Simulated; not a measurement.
# SiNH₅ (singlet): one geometry, many settings at twist about Si1–N2 = 44.8°

What do other methods and options give for SiNH₅ (singlet) at this geometry, and how long do they take?

Computed with an electronic-structure code, Gaussian basis. Level: the settings change from run to run.

16 further runs of the same task are left out: 13 that didn't finish, 3 set aside as unsound or not needed.

**1. The geometry**

The geometry derives from a PBE0/def2-TZVP stationary point (not a proven minimum). One half is turned about the bond named; the halves are rigid.

7 atoms, charge 0, spin multiplicity 1.

Atoms are counted from 1 here; the program's logs count them from 0.

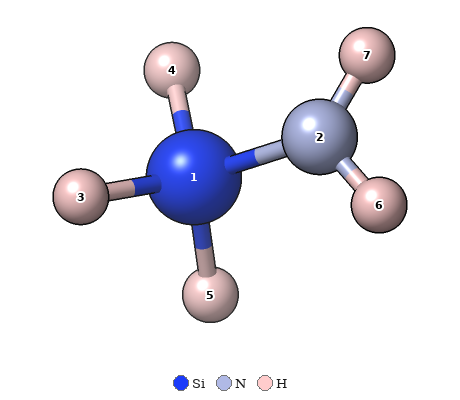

The structure; silicon blue, nitrogen light blue, hydrogen pink; atoms are numbered from 1 in the order of the file.

**2. BCCD(T) on RHF/cc-pVDZ**

in.yaml reads:

```yaml
crystal:
  periodic: [false, false, false]
  atoms:
    - {symbol: Si, position_ang: [-0.014872, -0.008559, 0.572474]}
    - {symbol: N, position_ang: [0.050324, -0.008559, -1.146660]}
    - {symbol: H, position_ang: [0.680748, -1.229244, 1.055694]}
    - {symbol: H, position_ang: [0.680746, 1.212126, 1.055694]}
    - {symbol: H, position_ang: [-1.382054, -0.008560, 1.175115]}
    - {symbol: H, position_ang: [-0.715418, -0.396199, -1.673956]}
    - {symbol: H, position_ang: [0.451067, 0.779304, -1.629718]}
basis:
  gaussian: {orbitals: cc-pVDZ}
magnetization: {spin_polarized: false}
correlation: {method: bccd_t, electrons: valence}
```

The run is started by

```bash
$ dft run in.yaml --threads 1 --pin off --events-out ev --progress --plain --max-ram 2393MiB
```

The log of the run:

```text
Functional definition: HF
  name "HF"
  cite "Fock, Z. Phys. 61, 126 (1930) doi:10.1007/BF01340294"
  parent pbe
  exchange = exact_x
  correlation = 0
532 factors; integrals over basis functions are off by at most 1.0e-3 eV
mean field evaluation 1: about -9421.5060 eV, gradient 2.8e1 eV
mean field evaluation 2: about -9421.5077 eV, gradient 2.8e1 eV
mean field evaluation 4: about -9423.3713 eV, gradient 2.2e0 eV
mean field evaluation 8: about -9423.3900 eV, gradient 2.5e-4 eV
mean field evaluation 16: about -9423.3897 eV, gradient 2.1e-1 eV
mean field -9423.38996633 eV, -346.3031938594 hartree, gradient 2.0e-6 eV, S^2 0.000000; 0 other end points of the search recorded, 0 dependent functions left out
6 core orbitals not correlated: weight in the atoms' cores, before any rotation towards them, 1.000 or more for the frozen orbitals, at most 0.000 for the correlated occupied ones
reference -9423.38996633 eV, -346.3031938594 hartree; 7, 7 occupied and 44, 44 virtual orbitals, 532 factors
second order -7.67046406 eV of doubles, -0.00000000 eV of singles
cycle   1  -8.33064708 eV  change   -6.6e-1 eV  update   6.3e-2
cycle   2  -8.58986289 eV  change   -2.6e-1 eV  update   1.9e-2
cycle   3  -8.61825602 eV  change   -2.8e-2 eV  update   6.8e-3
cycle   4  -8.61485857 eV  change    3.4e-3 eV  update   2.0e-3
cycle   5  -8.61451456 eV  change    3.4e-4 eV  update   7.4e-4
cycle   6  -8.61433529 eV  change    1.8e-4 eV  update   2.2e-4
cycle   7  -8.61427682 eV  change    5.8e-5 eV  update   6.5e-5
cycle   8  -8.61426631 eV  change    1.1e-5 eV  update   2.5e-5
cycle   9  -8.61427021 eV  change   -3.9e-6 eV  update   7.6e-6
perturbative correction -0.19228027 eV, -0.0070661694 hartree
Total energy: -9432.19651680 eV, -346.6268286201 hartree
```

It took 1 s on 1 thread of Arm Neoverse V1, shared host.

From the report: correlation -8.8066 eV; largest double amplitude 0.03.

**3. MP2 on UHF/cc-pVDZ**

Edit in.yaml of step 2 so:

```diff
@@ -12,3 +12,4 @@
   gaussian: {orbitals: cc-pVDZ}
-magnetization: {spin_polarized: false}
-correlation: {method: bccd_t, electrons: valence}
+magnetization: {spin_polarized: true, initial_magnetization: 0}
+hamiltonian: {pseudopotentials: {relativity: none}}
+correlation: {method: mp2, electrons: outside_noble_gas}
```

Launched as before.

The log of the run:

```text
Functional definition: HF
  name "HF"
  cite "Fock, Z. Phys. 61, 126 (1930) doi:10.1007/BF01340294"
  parent pbe
  exchange = exact_x
  correlation = 0
532 factors; integrals over basis functions are off by at most 1.0e-3 eV
mean field evaluation 1: about -9421.5060 eV, gradient 2.0e1 eV
mean field evaluation 2: about -9421.5077 eV, gradient 2.0e1 eV
mean field evaluation 4: about -9423.3713 eV, gradient 1.5e0 eV
mean field evaluation 8: about -9423.3900 eV, gradient 2.1e-5 eV
mean field -9423.38996633 eV, -346.3031938594 hartree, gradient 9.7e-7 eV, S^2 0.000000; 0 other end points of the search recorded, 0 dependent functions left out
6 core orbitals not correlated: weight in the atoms' cores, before any rotation towards them, 1.000 or more for the frozen orbitals, at most 0.000 for the correlated occupied ones
reference -9423.38996633 eV, -346.3031938594 hartree; 7, 7 occupied and 44, 44 virtual orbitals, 532 factors
second order -7.67046407 eV of doubles, -0.00000000 eV of singles
Total energy: -9431.06043039 eV, -346.5850782146 hartree
```

It took 0.42 s on 1 thread of Arm Neoverse V1, shared host.

From the report: ⟨S²⟩ of the determinant 0.000 (pure singlet: 0.00).

**4. NEVPT2(10,6)/6-31G***

Edit in.yaml of step 3 so:

```diff
@@ -11,5 +11,5 @@
 basis:
-  gaussian: {orbitals: cc-pVDZ}
-magnetization: {spin_polarized: true, initial_magnetization: 0}
-hamiltonian: {pseudopotentials: {relativity: none}}
-correlation: {method: mp2, electrons: outside_noble_gas}
+  gaussian: {orbitals: "6-31G*"}
+correlation: {method: sc_nevpt2, electrons: outside_noble_gas, active_space: {window: {electrons: 10, orbitals: 6}}}
+scf: {lower_state_search: off}
+output: {forces: true}
```

Same command.

The log of the run:

```text
Functional definition: HF
  name "HF"
  cite "Fock, Z. Phys. 61, 126 (1930) doi:10.1007/BF01340294"
  parent pbe
  exchange = exact_x
  correlation = 0
these checks for a lower state are left out or cut short: stability, starts, cluster_reference, orbital_swaps, neighbouring_geometries, increment
462 factors; integrals over basis functions are off by at most 1.4e-3 eV
mean field evaluation 1: about -9420.9526 eV, gradient 2.8e1 eV
mean field evaluation 2: about -9420.9612 eV, gradient 2.8e1 eV
mean field evaluation 4: about -9422.7805 eV, gradient 2.2e0 eV
mean field evaluation 8: about -9422.7978 eV, gradient 2.4e-4 eV
mean field -9422.79775525 eV, -346.2814305038 hartree, gradient 1.8e-6 eV, S^2 0.000000; 0 other end points of the search recorded, 0 dependent functions left out
reference -9422.79775525 eV, -346.2814305038 hartree; 13, 13 occupied and 31, 31 virtual orbitals, 462 factors
state -9423.18421511 eV, -346.2956326417 hartree
state -9423.18421511 eV, -346.2956326417 hartree; corrected -9428.96369219 eV, -346.5080245068 hartree
WARN: 2 active orbitals are nearly empty or full. The corrections depend on them more than the energy does, and are more stable in an active space without them
the calculation of the forces begins
Total energy: -9428.96369219 eV, -346.5080245068 hartree
Atom 0 at    -0.014872    -0.008559     0.572474 Å, force     0.333480    -0.406155     0.252110 eV/Å
Atom 1 at     0.050324    -0.008559    -1.146660 Å, force    -0.452211     0.570003     0.277837 eV/Å
Atom 2 at     0.680748    -1.229244     1.055694 Å, force    -0.029430     0.075937     0.338429 eV/Å
Atom 3 at     0.680746     1.212126     1.055694 Å, force     0.016735    -0.042344    -0.031453 eV/Å
Atom 4 at    -1.382054    -0.008560     1.175115 Å, force     0.016331    -0.069491    -0.285268 eV/Å
Atom 5 at    -0.715418    -0.396199    -1.673956 Å, force    -0.111216    -0.155892    -0.143979 eV/Å
Atom 6 at     0.451067     0.779304    -1.629718 Å, force     0.226311     0.027942    -0.407675 eV/Å
Dipole moment:    -0.143870     0.142743    -0.170164 e Å
Checks for a lower state left out: stability, starts, cluster_reference, orbital_swaps, neighbouring_geometries, increment
```

Wall time 1.2 s (1 thread of Arm Neoverse V1, shared host).

From the report: 36 determinants; active occupations 2.00, 2.00, 2.00, 2.00, 1.98, 0.02. The report marks this result as in doubt.

**5. CCSD on RHF/cc-pVDZ**

Edit in.yaml of step 4 so:

```diff
@@ -11,5 +11,6 @@
 basis:
-  gaussian: {orbitals: "6-31G*"}
-correlation: {method: sc_nevpt2, electrons: outside_noble_gas, active_space: {window: {electrons: 10, orbitals: 6}}}
-scf: {lower_state_search: off}
-output: {forces: true}
+  gaussian: {orbitals: cc-pVDZ}
+magnetization: {spin_polarized: false}
+correlation: {method: ccsd, electrons: all}
+accuracy: high
+scf: {omitted_lower_state_checks: [cluster_reference]}
```

Same command.

The log of the run:

```text
Functional definition: HF
  name "HF"
  cite "Fock, Z. Phys. 61, 126 (1930) doi:10.1007/BF01340294"
  parent pbe
  exchange = exact_x
  correlation = 0
these checks for a lower state are left out or cut short: cluster_reference
1341 factors; integrals over basis functions are off by at most 3.9e-9 eV
mean field evaluation 1: about -9421.4962 eV, gradient 2.8e1 eV
mean field evaluation 2: about -9421.5052 eV, gradient 2.8e1 eV
mean field evaluation 4: about -9423.3714 eV, gradient 2.2e0 eV
mean field evaluation 8: about -9423.3900 eV, gradient 2.5e-4 eV
mean field -9423.39004477 eV, -346.3031967422 hartree, gradient 1.2e-8 eV, S^2 0.000000; 0 other end points of the search recorded, 0 dependent functions left out
reference -9423.39004477 eV, -346.3031967422 hartree; 13, 13 occupied and 44, 44 virtual orbitals, 1341 factors
second order -7.95684663 eV of doubles, -0.00000000 eV of singles
cycle   1  -8.59232832 eV  change   -6.4e-1 eV  update   6.3e-2
cycle   2  -8.86446575 eV  change   -2.7e-1 eV  update   1.9e-2
cycle   3  -8.89453518 eV  change   -3.0e-2 eV  update   6.7e-3
cycle   4  -8.89232323 eV  change    2.2e-3 eV  update   1.9e-3
cycle   5  -8.89246192 eV  change   -1.4e-4 eV  update   6.3e-4
cycle   6  -8.89235456 eV  change    1.1e-4 eV  update   1.8e-4
cycle   7  -8.89230732 eV  change    4.7e-5 eV  update   5.6e-5
cycle   8  -8.89231335 eV  change   -6.0e-6 eV  update   2.1e-5
cycle   9  -8.89231294 eV  change    4.2e-7 eV  update   6.9e-6
cycle  10  -8.89231244 eV  change    5.0e-7 eV  update   2.4e-6
cycle  11  -8.89231365 eV  change   -1.2e-6 eV  update   8.1e-7
cycle  12  -8.89231352 eV  change    1.4e-7 eV  update   3.0e-7
cycle  13  -8.89231353 eV  change   -1.6e-8 eV  update   9.9e-8
cycle  14  -8.89231349 eV  change    4.8e-8 eV  update   3.6e-8
cycle  15  -8.89231348 eV  change    6.3e-9 eV  update   2.1e-8
cycle  16  -8.89231352 eV  change   -4.1e-8 eV  update   8.6e-8
cycle  17  -8.89231352 eV  change   -3.1e-9 eV  update   2.3e-8
cycle  18  -8.89231352 eV  change    3.2e-9 eV  update   6.2e-9
cycle  19  -8.89231352 eV  change  -1.3e-10 eV  update   1.8e-9
Total energy: -9432.28235829 eV, -346.6299832367 hartree
Checks for a lower state left out: cluster_reference
```

Run time: 4.8 s. Hardware: 1 thread of Arm Neoverse V1, shared host.

From the report: correlation -8.8923 eV; T1 0.007; largest double amplitude 0.03.

**6. CASSCF(6,7)/STO-3G**

Edit in.yaml of step 5 so:

```diff
@@ -11,6 +11,3 @@
 basis:
-  gaussian: {orbitals: cc-pVDZ}
-magnetization: {spin_polarized: false}
-correlation: {method: ccsd, electrons: all}
-accuracy: high
-scf: {omitted_lower_state_checks: [cluster_reference]}
+  gaussian: {orbitals: STO-3G}
+correlation: {active_space: {window: {electrons: 6, orbitals: 7}}}
```

The command is unchanged.

The log of the run:

```text
Functional definition: HF
  name "HF"
  cite "Fock, Z. Phys. 61, 126 (1930) doi:10.1007/BF01340294"
  parent pbe
  exchange = exact_x
  correlation = 0
228 factors; integrals over basis functions are off by at most 3.7e-5 eV
mean field evaluation 1: about -9312.2036 eV, gradient 1.4e1 eV
mean field evaluation 2: about -9312.2446 eV, gradient 1.4e1 eV
mean field evaluation 4: about -9312.9269 eV, gradient 7.0e-1 eV
mean field evaluation 8: about -9312.9294 eV, gradient 1.5e-6 eV
mean field -9312.92941336 eV, -342.2438434108 hartree, gradient 1.2e-6 eV, S^2 0.000000; 0 other end points of the search recorded, 0 dependent functions left out
reference -9312.92941336 eV, -342.2438434108 hartree; 13, 13 occupied and 6, 6 virtual orbitals, 228 factors
state -9314.37741670 eV, -342.2970565518 hartree
Total energy: -9314.37741670 eV, -342.2970565518 hartree
```

It took 6 s on 1 thread of Arm Neoverse V1, shared host.

From the report: 1,225 determinants; active occupations 1.98, 1.98, 1.97, 0.03, 0.02, 0.02, 0.00.

(Continued in part 2 of 2.)
